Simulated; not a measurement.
# Band extrema and thermoelectric coefficients of Ta2O5

Aim: where do the bands of Ta2O5 have their extrema, how heavy are electrons and holes, and what Seebeck coefficient follows?

Method: DFT PBEsol, scalar-relativistic, plane waves, PAW; PAW set soft_1.

## Step 1: The structure

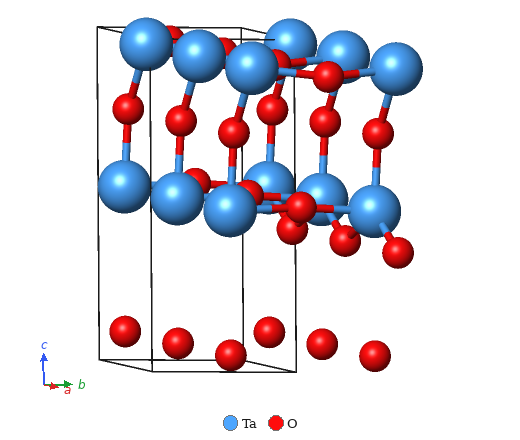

The cell as given, slightly off an axis (tantalum blue, oxygen red). 3×1×1 cells are drawn. Bonds to atoms that aren't drawn are left out. Some periodic images of atoms are drawn too.

## Step 2: A first look on a coarse mesh

A cheap first run: it tells metal from semiconductor and sets the mesh and the occupations of what follows.

input.yaml

```yaml
crystal:
  lattice:
    - [3.4007806779, 0.0, 0.0]
    - [-0.0080609508, 3.8602487442, 0.0]
    - [-0.6998625593, -0.108290223, 8.1817118196]
  atoms:
    - { symbol: Ta, position: [0.907262, 0.008562, 0.980151] }
    - { symbol: Ta, position: [0.511287, 0.996231, 0.538261] }
    - { symbol: O, position: [0.992122, 0.506614, 0.958132] }
    - { symbol: O, position: [0.493677, 0.493482, 0.54791] }
    - { symbol: O, position: [0.472474, 0.00858, 0.101431] }
    - { symbol: O, position: [0.982889, 0.986187, 0.430121] }
    - { symbol: O, position: [0.580289, 0.000344, 0.773994] }
kpoints:
  mp_grid: { grid: [6, 6, 2] }
hamiltonian:
  xc: pbesol
  pseudopotentials: { kind: paw, paw: { folder: soft_1 }, xc_functional: pbe }
scf:
  occupations: { method: gaussian, width: 0.1 }
output:
  forces: true
  stress: true
  eigenvalues: true
basis:
  ecutwfc: 600.0
```

The run is started by

```sh
dft run input.yaml --threads 4 --pin off --max-ram 16384MiB --backend cpu --events-out ev --progress --plain --runs-dir out
```

Numbers of over 12 decimals in the logs are rounded to 6 here.

The log of the run:

```text
Engine: dft, aarch64-unknown-linux-gnu
Pseudopotentials: kind: paw
Pseudopotential: Ta, paw, valence charge 13, recommended cutoff 420 eV (normal), soft_1/Ta.paw
Pseudopotential: O, paw, valence charge 6, recommended cutoff 420 eV (normal), soft_1/O.paw
Functional definition: PBEsol
  exchange = pbesol_x
  correlation = pbesol_c
Crystal: 7 atoms, lattice volume = 107.408 Å³
Basis set: ecut = 600 eV, 3593 PW (Γ), exchange–correlation on 60×64×144 points (8 copies of the dense FFT grid, shifted against one another)
Bands: 35, of which v1, the nominal top of the filled ones, is band 28 counted from 1 (27 counted from 0)
Symmetry: 1 space group operations
Space group: P1 (ITA 1), of the structure as read, at distance tolerance 4.8e-5 Å
k-points: 40 of 72 (time reversal used)
Non-local potential: Ta, projectors of the file, l = 0: 3, l = 1: 2, l = 2: 2, l = 3: 1
Non-local potential: O, projectors of the file, l = 0: 2, l = 1: 2, l = 2: 1
PAW form: soft (Blöchl's): semilocal exchange-correlation on the pseudo side does not see the compensation charge
PAW frozen core: Ta, regenerated for the run's functional, and the local potential with it (the file was generated under x = pbe(κ = 0.804, μ = 0.219515), c = pbe(β = 0.066725))
PAW frozen core: O, regenerated for the run's functional, and the local potential with it (the file was generated under x = pbe(κ = 0.804, μ = 0.219515), c = pbe(β = 0.066725))
PAW one-centre angular grid: Ta, 590 points (default); XC on 64 Gauss nodes
PAW one-centre angular grid: O, 110 points (default); XC on 64 Gauss nodes
Initial density: superposition of atomic densities (chi_scale 0.1, normalization cell, long waves kept (reshape's long-wave potential 0.15 eV rms))
Initial wavefunctions: pseudopotential atomic-orbital guess
Functional: x = pbesol(κ = 0.804, μ = 0.123457), c = pbesol(β = 0.046)
SCF iter   1: F=—  HF=-22426.171349 eV  |F-HF|=—  |Δ(HF+E_count)|=         —  Δρ=5.90e-2  dr2=3.80e0  ethr=3.10e-3  ⟨swp⟩=5.7  Hψ=5376  notcnv=0
preconditioner: auto → Resta (q_TF=auto, 2.448 Å⁻¹)  ε∞=5.0  [insulator: Δε(μ)=2.804 eV  Ē_g=11.323 eV  σ=0.100 eV  W_gap=1.00  n_scr=24 (ndim 8)  ℏωp=22.7 eV  f_vac=0.091  D(μ)=0.00/eV (n_scr^D=0)  ε∞_Penn≈5.0]
SCF iter   2: F=—  HF=-22425.510380 eV  |F-HF|=—  |Δ(HF+E_count)|=   6.61e-1  Δρ=3.32e-2  dr2=9.74e-1  ethr=3.10e-3  ⟨swp⟩=2.1  Hψ=2543  notcnv=0  defer=76
SCF iter   3: F=—  HF=-22425.354987 eV  |F-HF|=—  |Δ(HF+E_count)|=   1.55e-1  Δρ=1.59e-2  dr2=3.63e-1  ethr=1.74e-3  ⟨swp⟩=2.0  Hψ=2128  notcnv=0  defer=36
automatic band count: iteration 3 solves 34 bands in place of 35: the levels show a gap, and the empty bands left out lie too high to hold charge; the band table lists the bands solved (type scf.n_extra_bands for more)
SCF iter   4: F=—  HF=-22425.296461 eV  |F-HF|=—  |Δ(HF+E_count)|=   5.85e-2  Δρ=3.86e-3  dr2=1.68e-2  ethr=6.48e-4  ⟨swp⟩=2.4  Hψ=2464  notcnv=0  defer=58
SCF iter   5: F=—  HF=-22425.309855 eV  |F-HF|=—  |Δ(HF+E_count)|=   1.34e-2  Δρ=2.47e-3  dr2=6.53e-3  ethr=3.01e-5  ⟨swp⟩=2.0  Hψ=1996  notcnv=0  defer=18
automatic band count: iteration 5 solves 33 bands in place of 34: the levels show a gap, and the empty bands left out lie too high to hold charge; the band table lists the bands solved (type scf.n_extra_bands for more)
SCF iter   6: F=—  HF=-22425.310110 eV  |F-HF|=—  |Δ(HF+E_count)|=   2.55e-4  Δρ=7.64e-4  dr2=8.34e-4  ethr=1.17e-5  ⟨swp⟩=2.0  Hψ=2007  notcnv=0  defer=18
SCF iter   7: F=—  HF=-22425.311540 eV  |F-HF|=—  |Δ(HF+E_count)|=   1.43e-3  Δρ=2.18e-4  dr2=5.97e-5  ethr=1.49e-6  ⟨swp⟩=2.0  Hψ=1957  notcnv=0  defer=18
SCF iter   8: F=—  HF=-22425.311722 eV  |F-HF|=—  |Δ(HF+E_count)|=   1.82e-4  Δρ=1.92e-4  dr2=3.53e-5  ethr=1.07e-7  ⟨swp⟩=2.0  Hψ=2084  notcnv=0  defer=18
SCF iter   9: F=—  HF=-22425.311729 eV  |F-HF|=—  |Δ(HF+E_count)|=   6.79e-6  Δρ=5.92e-5  dr2=3.98e-6  ethr=6.30e-8  ⟨swp⟩=2.0  Hψ=2062  notcnv=0  defer=18
SCF iter  10: F=—  HF=-22425.311737 eV  |F-HF|=—  |Δ(HF+E_count)|=   8.28e-6  Δρ=1.67e-5  dr2=3.53e-7  ethr=7.11e-9  ⟨swp⟩=2.0  Hψ=1932  notcnv=0  defer=18
SCF iter  11: F=—  HF=-22425.311738 eV  |F-HF|=—  |Δ(HF+E_count)|=   6.46e-7  Δρ=2.19e-5  dr2=5.05e-7  ethr=1.79e-10  ⟨swp⟩=8.4  Hψ=6014  notcnv=0
SCF iter  12: F=-22425.311738 eV  HF=-22425.311738 eV  |F-HF|=6.99e-9  |Δ(HF+E_count)|=   4.78e-8  Δρ=1.78e-6  dr2=6.35e-9  ethr=1.79e-10  ⟨swp⟩=3.0  Hψ=5304  notcnv=0
SCF 1 converged in 12 iterations: F = -22425.311738 eV  dr2 = 6.35e-9
  greatest PAW one-centre occupation: 0.999 electrons in one spin orbital (limit 2), on the Ta atom at site 1 (counted from 0), in its partial waves of l = 0
SCF converged after 12 iterations
Free energy (F): -22425.311738 eV
Harris-Foulkes:  -22425.311738 eV  (|F-HF|=6.99e-9)
Internal energy: -22425.311738 eV  (E = F + TS)
E sigma→0 (E₀):  -22425.311738 eV
Fermi energy:    6.772813 eV
--- Per-component energies (eV) ---
  E_band       = -622.816132
  E_kinetic    = 1607.344264
  E_local      = -4637.007497  (includes V_loc(G=0)·N_el)
  E_nonlocal   = 250.029627
  E_hartree    = 1746.626575
  E_xc         = -983.376064
  E_vxc        = -910.084588  (∫ρ·V_xc dr)
  E_paw        = -17147.710485  (= ΣΔE_a)
  E_vpaw       = -426.351384  (= ΣTr[D̂ρ^β])
  E_aug_tail   = 0.001031  (compensation charges beyond the density's cutoff)
  E_ewald      = -3261.823055
  E_core_change = 0.603865  (= ΣΔE_core)
  E_smearing   = -0.000000  (= −TS)
  E_closure    = -0.000000  (closes the sum)
  Σ components = -22425.311738   (vs F -22425.311738, Δ=0.00e0)
--- Forces (eV/Å), atoms counted from 1 ---
  atom   1  Ta    -0.25770736    -0.03585105    -0.08534516
  atom   2  Ta     0.04210270    -0.03578275     0.38733715
  atom   3  O     -0.15782359    -0.02570918     0.16172407
  atom   4  O      0.01349812    -0.01676408    -0.15885341
  atom   5  O      0.08256535     0.05292759    -0.42863730
  atom   6  O      0.01350391     0.06409112     0.33515397
  atom   7  O      0.26385109    -0.00291286    -0.21136250
  max |Σ_I F_I| component: 1.68e-5 eV/Å
--- Stress (GPa, compression-positive) ---
       -5.600177       0.062655      -0.178896
        0.062655      -6.238988      -0.052931
       -0.178895      -0.052931      -4.467760
  P = ⅓ Tr σ = -5.4356 GPa (-54.356 kbar)
--- Band table (eV; the first three rows and the last of 40) ---
  k-point 0: bands = [... 24 lower, 4.4099, 4.6942, 4.7839, 4.8223, 8.4543, 8.7014, 9.6140, 10.0313, ... 1 higher]
  k-point 1: bands = [... 24 lower, 4.4068, 4.7013, 4.7743, 4.8125, 8.4519, 8.7133, 9.9034, 10.0471, ... 1 higher]
  k-point 2: bands = [... 24 lower, 4.3648, 4.5718, 4.7304, 4.9463, 9.1796, 9.2474, 9.6046, 9.9929, ... 1 higher]
  k-point 39: bands = [... 24 lower, 3.8921, 4.6211, 5.1882, 5.5064, 8.3750, 9.6391, 9.9681, 10.7743, ... 1 higher]
```

Run time: 8.7 s. Hardware: 4 threads of Arm Neoverse V1, shared host; peak memory 0.52 GiB.

A gap read on the k-mesh alone can miss the band edges.

This step gave:

```
free energy                         : -22425.3117 eV
pressure                            : -5.436 GPa
energy per atom                     : -3203.6160 eV
volume per atom                     : 15.34 Å³/atom
VBM k                               : -0.5, -0.5, -0.5
CBM k                               : 0.3333, 0, -0.5
gap on the ground-state mesh        : 2.533 eV
direct gap on the ground-state mesh : 2.869 eV
```

Force by atom:

```csv
atom,x (eV/Å),y (eV/Å),z (eV/Å),size
Ta1,-0.258,-0.036,-0.085,0.274
Ta2,0.042,-0.036,0.387,0.391
O3,-0.158,-0.026,0.162,0.227
O4,0.013,-0.017,-0.159,0.160
O5,0.083,0.053,-0.429,0.440
O6,0.014,0.064,0.335,0.341
O7,0.264,-0.003,-0.211,0.338
```

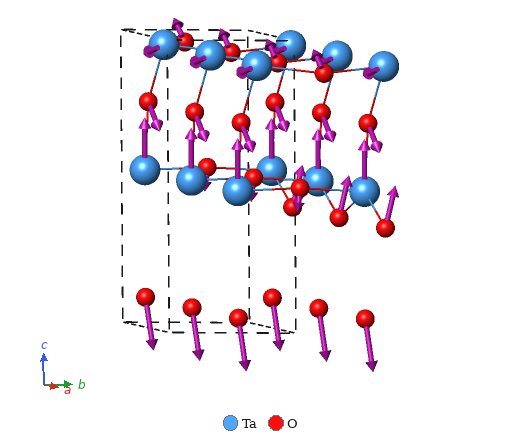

Force as arrows, the longest 0.440 eV/Å. Bonds to atoms that aren't drawn are left out. 3×1×1 cells are drawn. Some periodic images of atoms are drawn too.

The cell starts stretched (-5.4 GPa), and the mesh shows a gap of 2.53 eV.

(Continued in part 2 of 4.)

[Launcher and loader lines and one remark on files are left out of these logs.]

[Logs are printed without paths, hosts, clocks, repeated set-up lines and the standing remarks that a program may print on its own settings, such as how far it seeks lower states.]

[Hosts, paths, dates, database ids (printed as entryN), source tags and the programs' standing remarks are cut or masked in the printed files.]
